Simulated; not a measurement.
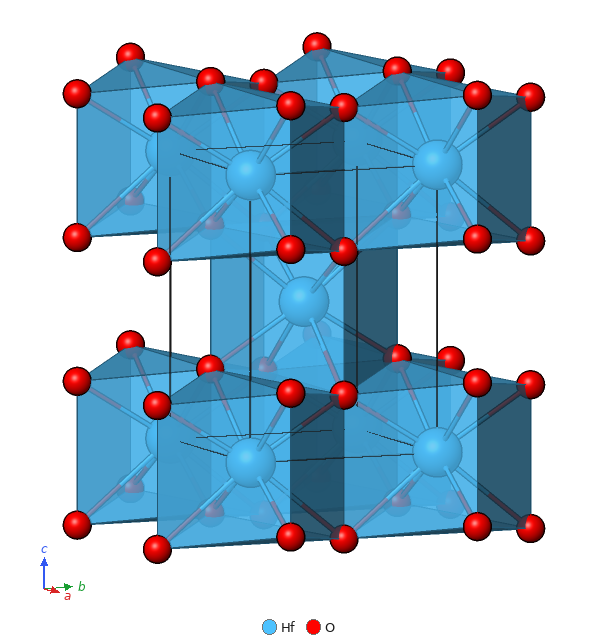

We look at a polyhedral model of the crystal slightly off an axis. One conventional unit cell is framed, with atoms on its boundary repeated. A few atoms beyond the faces are included.

HfO2, space group P4_2/nmc (No. 137), a = 3.50 Å, b = 3.50 Å, c = 4.99 Å, α = 90.00°, β = 90.00°, γ = 90.00°.

Method used: unnamed code, DFT PBEsol, scalar-relativistic, plane waves, PAW. It ran with E_cut = 420 eV, 6×6×6 k-points, no spin polarisation.

### How large a gap does the method give, if there is one?

An insulator at this level, with a gap of 4.40 eV on the k-mesh (the true edges may lie between mesh points, so the gap can be somewhat smaller).

The structure was taken from a structure listed in the Materials Project. It was relaxed with the program, DFT PBEsol, scalar-relativistic, plane waves, PAW under a constraint or pressure on the cell, so some stress remains.

At this level of theory the cell isn't at rest (compressed, at 18 GPa), so its distances can differ from those at equilibrium, the more so the softer the solid.

The PBEsol cell relaxation behind this (6 atoms in its input) took 36 s of wall time on one thread of Intel Xeon 6975P-C (Granite Rapids), with a peak memory of 0.46 GiB. The host was shared with other jobs. The program was a development build.
